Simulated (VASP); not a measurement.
Geometry relaxation, with input and output: MoSi₂ (part 1 of 3)

The run: geometry relaxation of MoSi₂ (9 atoms in the cell). Method and program: Kohn-Sham DFT of a periodic cell, PBEsol, VASP PAW PBE potentials, recommended, no spin polarisation (VASP 6.6.1).

The structure derives from a Materials Project entry.

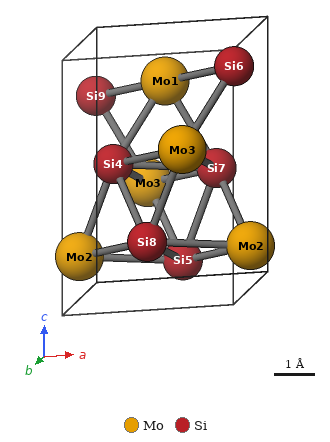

The starting structure (ball-and-stick view of the cell of the calculation, seen at an oblique angle; atoms are numbered from 1 in the order of the input). An atom can appear more than once, as a periodic image.

### INCAR
```
SYSTEM = Si2Mo
PREC     = Accurate       ! precision mode
ENCUT    = 600            ! plane-wave cutoff, eV
EDIFF    = 1E-6           ! SCF threshold, eV
ISMEAR   = 0              ! smearing method
SIGMA    = 0.02           ! smearing width, eV
LREAL    = .FALSE.        ! projectors in reciprocal space
LASPH    = .TRUE.         ! aspherical terms in the spheres
NELM     = 60             ! most SCF steps
ALGO     = Normal         ! electronic algorithm
ISIF     = 3              ! what is computed and relaxed
LWAVE    = .FALSE.        ! write WAVECAR
LCHARG   = .FALSE.        ! write CHGCAR
GGA      = PS             ! functional
IBRION   = 2              ! ionic algorithm
NSW      = 40             ! ionic steps
EDIFFG   = -0.005         ! ionic threshold
KPAR     = 4
```

### KPOINTS
```
Automatic mesh
0
G
  6 6 4
  0 0 0
```

### POSCAR
```
Si2Mo
1.0
    4.5854715599      0.0000000000      0.0000000000
   -2.2927357800      3.9711348592      0.0000000000
    0.0000000000      0.0000000000      6.5797601000
Mo Si
3 6
Direct
    0.5000000000      0.5000000000      0.8333333333
    0.0000000000      0.5000000000      0.1666666667
    0.5000000000      0.0000000000      0.5000000000
    0.1638729800      0.3277459600      0.5000000000
    0.6722540400      0.8361270200      0.1666666667
    0.8361270200      0.1638729800      0.8333333333
    0.8361270200      0.6722540400      0.5000000000
    0.3277459600      0.1638729800      0.1666666667
    0.1638729800      0.8361270200      0.8333333333
```

Launch command:
```bash
cat potpaw_PBE.64/Mo_sv/POTCAR potpaw_PBE.64/Si/POTCAR > POTCAR
mpirun -np 4 vasp_std > vasp.out
```

### OSZICAR
```
N       E                     dE             d eps       ncg     rms          rms(c)
DAV:   1     0.599722883579E+03    0.59972E+03   -0.39665E+04  1742   0.182E+03
DAV:   2    -0.465441907830E+02   -0.64627E+03   -0.63227E+03  1881   0.449E+02
DAV:   3    -0.770308505868E+02   -0.30487E+02   -0.29964E+02  2116   0.818E+01
DAV:   4    -0.776683870052E+02   -0.63754E+00   -0.63332E+00  2036   0.109E+01
DAV:   5    -0.776785296829E+02   -0.10143E-01   -0.10135E-01  2026   0.136E+00    0.394E+01
DAV:   6    -0.754519405559E+02    0.22266E+01   -0.20534E+01  1958   0.209E+01    0.880E+00
DAV:   7    -0.751094689054E+02    0.34247E+00   -0.35710E+00  1851   0.812E+00    0.844E+00
DAV:   8    -0.749848677443E+02    0.12460E+00   -0.44207E-01  1919   0.364E+00    0.624E-01
DAV:   9    -0.749843604941E+02    0.50725E-03   -0.30621E-02  2124   0.629E-01    0.383E-01
DAV:  10    -0.749836493635E+02    0.71113E-03   -0.62119E-03  1958   0.422E-01    0.138E-01
DAV:  11    -0.749835050482E+02    0.14432E-03   -0.95655E-04  1933   0.136E-01    0.383E-02
DAV:  12    -0.749835024032E+02    0.26451E-05   -0.62052E-05  2031   0.425E-02    0.183E-02
DAV:  13    -0.749834999640E+02    0.24392E-05   -0.11474E-05  1719   0.144E-02    0.400E-03
DAV:  14    -0.749835000347E+02   -0.70691E-07   -0.56174E-07  1246   0.414E-03
   1 F= -.74983500E+02 E0= -.74983402E+02  d E =-.749835E+02
       N       E                     dE             d eps       ncg     rms          rms(c)
DAV:   1    -0.751201952184E+02   -0.13670E+00   -0.33474E+00  1827   0.136E+01    0.493E+00
DAV:   2    -0.749933478121E+02    0.12685E+00   -0.96584E-01  1821   0.545E+00    0.957E-01
DAV:   3    -0.749813646346E+02    0.11983E-01   -0.57602E-02  1815   0.104E+00    0.362E-01
DAV:   4    -0.749797755672E+02    0.15891E-02   -0.89596E-03  1938   0.530E-01    0.266E-01
DAV:   5    -0.749798939311E+02   -0.11836E-03   -0.78042E-04  1962   0.157E-01    0.201E-01
DAV:   6    -0.749798883891E+02    0.55420E-05   -0.40896E-04  2018   0.781E-02    0.343E-02
DAV:   7    -0.749798946474E+02   -0.62583E-05   -0.15074E-05  1790   0.169E-02    0.101E-02
DAV:   8    -0.749798938828E+02    0.76466E-06   -0.55792E-07  1183   0.372E-03
   2 F= -.74979894E+02 E0= -.74979761E+02  d E =0.360615E-02
       N       E                     dE             d eps       ncg     rms          rms(c)
DAV:   1    -0.750390840711E+02   -0.59189E-01   -0.12613E+00  1827   0.835E+00    0.289E+00
DAV:   2    -0.749915301653E+02    0.47554E-01   -0.38494E-01  1814   0.341E+00    0.555E-01
DAV:   3    -0.749865067928E+02    0.50234E-02   -0.24846E-02  1787   0.677E-01    0.205E-01
DAV:   4    -0.749859311789E+02    0.57561E-03   -0.36092E-03  1963   0.325E-01    0.137E-01
DAV:   5    -0.749859485959E+02   -0.17417E-04   -0.39528E-04  1962   0.105E-01    0.117E-01
DAV:   6    -0.749859256568E+02    0.22939E-04   -0.15106E-04  1950   0.486E-02    0.203E-02
DAV:   7    -0.749859243414E+02    0.13154E-05   -0.72180E-06  1821   0.115E-02    0.632E-03
DAV:   8    -0.749859246160E+02   -0.27465E-06   -0.24492E-07  1106   0.255E-03
   3 F= -.74985925E+02 E0= -.74985814E+02  d E =-.242458E-02
       N       E                     dE             d eps       ncg     rms          rms(c)
DAV:   1    -0.749859319460E+02   -0.76047E-05   -0.19443E-04  1827   0.104E-01    0.366E-02
DAV:   2    -0.749859248702E+02    0.70758E-05   -0.58144E-05  1863   0.421E-02    0.698E-03
DAV:   3    -0.749859239110E+02    0.95918E-06   -0.37188E-06  1528   0.829E-03
   4 F= -.74985924E+02 E0= -.74985814E+02  d E =-.242388E-02
       N       E                     dE             d eps       ncg     rms          rms(c)
DAV:   1    -0.749860950951E+02   -0.17022E-03   -0.49072E-03  1750   0.400E-01    0.525E-02
DAV:   2    -0.749860582205E+02    0.36875E-04   -0.20431E-04  1982   0.814E-02    0.240E-02
DAV:   3    -0.749860432906E+02    0.14930E-04   -0.26635E-05  2021   0.310E-02    0.733E-03
DAV:   4    -0.749860422403E+02    0.10503E-05   -0.32724E-06  1506   0.104E-02    0.368E-03
DAV:   5    -0.749860420820E+02    0.15826E-06   -0.28501E-07  1071   0.329E-03
   5 F= -.74986042E+02 E0= -.74985935E+02  d E =-.118171E-03
       N       E                     dE             d eps       ncg     rms          rms(c)
DAV:   1    -0.749860596378E+02   -0.17398E-04   -0.74071E-04  1757   0.156E-01    0.205E-02
DAV:   2    -0.749860541569E+02    0.54809E-05   -0.30470E-05  1990   0.315E-02    0.915E-03
DAV:   3    -0.749860518503E+02    0.23066E-05   -0.39180E-06  1583   0.121E-02    0.270E-03
DAV:   4    -0.749860516692E+02    0.18113E-06   -0.60108E-07  1064   0.483E-03
   6 F= -.74986052E+02 E0= -.74985945E+02  d E =-.127758E-03
```

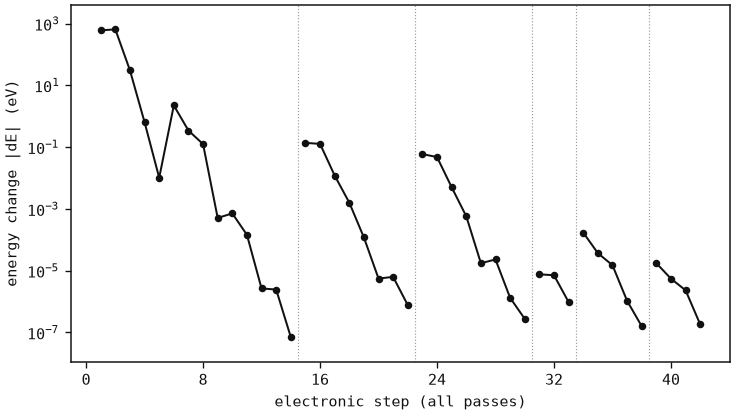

Convergence of the self-consistent field: energy change |dE| against the electronic step. Each stretch between dotted lines is the SCF of one geometry step of a relaxation. The 6 ionic steps take 3 to 14 electronic steps each. The density is held fixed in the first few steps, and dE rises again when its update begins.

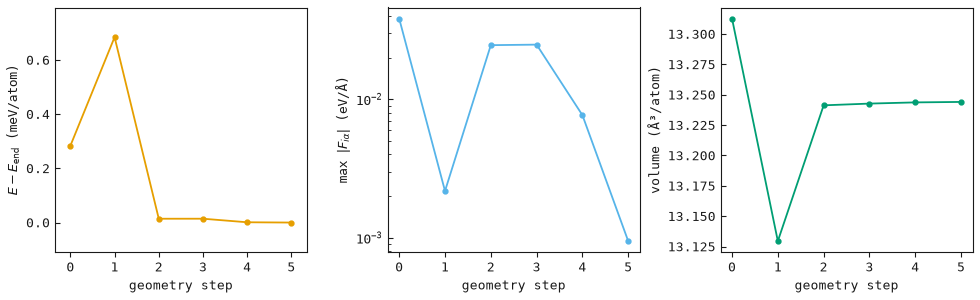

Progress of the relaxation, step by step (steps are counted from 0). No atom moves by more than 0.005 Å relative to the cell. The volume changes by −0.5 %, with a = b 4.585 → 4.577 Å (−0.2 %), c 6.580 → 6.571 Å (−0.1 %). Among the contacts that change: Si4–Si7 2.670 → 2.663 Å, Mo1–Si6 2.670 → 2.662 Å, Mo1–Si4 2.568 → 2.563 Å. The space group stays P6_222 (No. 180). After 5 geometry steps the energy has fallen by 0.3 meV per atom. The largest force component goes from 0.038 to 0.00095 eV/Å. (Atoms are counted from 1 in the order of the input.)

### Parts of OUTCAR
```
SYSTEM = Si2Mo
   PREC = Accurate
   ENCUT = 600
   EDIFF = 1E-6
   ISMEAR = 0
   LREAL = .FALSE.
   LASPH = .TRUE.
   NELM = 60
   ISIF = 3
   GGA = PS
   IBRION = 2
   NSW = 40
   EDIFFG = -0.005

 ion  position               nearest neighbor table
   1  0.500  0.500  0.833-   4 2.57   7 2.57   5 2.57   8 2.57   9 2.64   6 2.64   9 2.64   6 2.64
                             6 2.67   9 2.67   3 3.17   3 3.17   2 3.17   2 3.17
   2  0.000  0.500  0.167-   4 2.57   7 2.57   6 2.57   9 2.57   8 2.64   5 2.64   5 2.64   8 2.64
                             5 2.67   8 2.67   3 3.17   3 3.17   1 3.17   1 3.17
   3  0.500  0.000  0.500-   6 2.57   9 2.57   8 2.57   5 2.57   4 2.64   7 2.64   7 2.64   4 2.64
                             4 2.67   7 2.67   2 3.17   2 3.17   1 3.17   1 3.17
   4  0.164  0.328  0.500-   6 2.55   8 2.55   1 2.57   2 2.57   7 2.60   3 2.64   3 2.64   3 2.67
                             7 2.67   7 2.67   5 3.15   9 3.15
   5  0.672  0.836  0.167-   7 2.55   6 2.55   3 2.57   1 2.57   8 2.60   2 2.64   2 2.64   2 2.67
                             8 2.67   8 2.67   4 3.15   9 3.15
   6  0.836  0.164  0.833-   4 2.55   5 2.55   3 2.57   2 2.57   9 2.60   1 2.64   1 2.64   1 2.67
                             9 2.67   9 2.67   7 3.15   8 3.15
   7  0.836  0.672  0.500-   9 2.55   5 2.55   1 2.57   2 2.57   4 2.60   3 2.64   3 2.64   3 2.67
                             4 2.67   4 2.67   8 3.15   6 3.15
   8  0.328  0.164  0.167-   4 2.55   9 2.55   3 2.57   1 2.57   5 2.60   2 2.64   2 2.64   2 2.67
                             5 2.67   5 2.67   7 3.15   6 3.15
   9  0.164  0.836  0.833-   7 2.55   8 2.55   3 2.57   2 2.57   6 2.60   1 2.64   1 2.64   1 2.67
                             6 2.67   6 2.67   4 3.15   5 3.15

  LATTYP: Found a hexagonal cell.
 ALAT       =     4.5854715599
 C/A-ratio  =     1.4349146024

  Lattice vectors:

 A1 = (   4.5854715599,   0.0000000000,   0.0000000000)
 A2 = (  -2.2927357800,   3.9711348592,   0.0000000000)
 A3 = (   0.0000000000,   0.0000000000,   6.5797601000)

Analysis of symmetry for initial positions (statically):
=====================================================================
 Subroutine PRICEL returns:
 Original cell was already a primitive cell.

 Routine SETGRP: Setting up the symmetry group for a
 hexagonal supercell.

 Subroutine GETGRP returns: Found 12 space group operations
 (whereof  4 operations were pure point group operations)
 out of a pool of 24 trial point group operations.

The static configuration has the point symmetry D_2 .
 The point group associated with its full space group is D_6 .

Analysis of symmetry for dynamics (positions and initial velocities):
=====================================================================
 Subroutine PRICEL returns:
 Original cell was already a primitive cell.

 Routine SETGRP: Setting up the symmetry group for a
 hexagonal supercell.

 Subroutine GETGRP returns: Found 12 space group operations
 (whereof  4 operations were pure point group operations)
 out of a pool of 24 trial point group operations.

The dynamic configuration has the point symmetry D_2 .
 The point group associated with its full space group is D_6 .

 Subroutine INISYM returns: Found 12 space group operations
 (whereof  4 operations are pure point group operations),
 and found     1 'primitive' translations

----------------------------------------------------------------------------------------

                                     Primitive cell

  volume of cell :     119.8143

  direct lattice vectors                    reciprocal lattice vectors
     4.585471560  0.000000000  0.000000000     0.218080079  0.125908592  0.000000000
    -2.292735780  3.971134859  0.000000000     0.000000000  0.251817185  0.000000000
     0.000000000  0.000000000  6.579760100     0.000000000  0.000000000  0.151981225

  length of vectors
     4.585471560  4.585471560  6.579760100     0.251817185  0.251817185  0.151981225

  position of ions in fractional coordinates (direct lattice)
     0.500000000  0.500000000  0.833333333
     1.000000000  0.500000000  0.166666667
     0.500000000  0.000000000  0.500000000
     0.163872980  0.327745960  0.500000000
     0.672254040  0.836127020  0.166666667
     0.836127020  0.163872980  0.833333333
     0.836127020  0.672254040  0.500000000
     0.327745960  0.163872980  0.166666667
     0.163872980  0.836127020  0.833333333

  ion indices of the primitive-cell ions
   primitive index   ion index
                 1           1
                 2           2
                 3           3
                 4           4
                 5           5
                 6           6
                 7           7
                 8           8
                 9           9

----------------------------------------------------------------------------------------

 KPOINTS: Automatic mesh

Automatic generation of k-mesh.
 Grid dimensions read from file:
 generate k-points for:    6    6    4

 Generating k-lattice:

  Cartesian coordinates                     Fractional coordinates (reciprocal lattice)
     0.036346680  0.020984765  0.000000000     0.166666667  0.000000000  0.000000000
     0.000000000  0.041969531  0.000000000     0.000000000  0.166666667  0.000000000
     0.000000000  0.000000000  0.037995306     0.000000000  0.000000000  0.250000000

  Length of vectors
     0.041969531  0.041969531  0.037995306

  Shift w.r.t. Gamma in fractional coordinates (k-lattice)
     0.000000000  0.000000000  0.000000000

 Subroutine IBZKPT returns following result:
 ===========================================

 Found     21 irreducible k-points:

 Following reciprocal coordinates:
            Coordinates               Weight
  0.000000  0.000000  0.000000      1.000000
  0.166667  0.000000  0.000000      6.000000
  0.333333  0.000000  0.000000      6.000000
  0.500000  0.000000  0.000000      3.000000
  0.166667  0.166667  0.000000      6.000000
  0.333333  0.166667  0.000000     12.000000
  0.333333  0.333333  0.000000      2.000000
  0.000000  0.000000  0.250000      2.000000
  0.166667  0.000000  0.250000     12.000000
  0.333333  0.000000  0.250000     12.000000
  0.500000  0.000000  0.250000      6.000000
  0.166667  0.166667  0.250000     12.000000
  0.333333  0.166667  0.250000     24.000000
  0.333333  0.333333  0.250000      4.000000
  0.000000  0.000000  0.500000      1.000000
  0.166667  0.000000  0.500000      6.000000
  0.333333  0.000000  0.500000      6.000000
  0.500000  0.000000  0.500000      3.000000
  0.166667  0.166667  0.500000      6.000000
  0.333333  0.166667  0.500000     12.000000
  0.333333  0.333333  0.500000      2.000000
```

Timing: the PBEsol cell relaxation behind this (9 atoms in its input) took 2.9 min of wall time on 4 MPI ranks of AMD EPYC 7R13 (Zen 3). The host was shared with other jobs, which can slow a run.
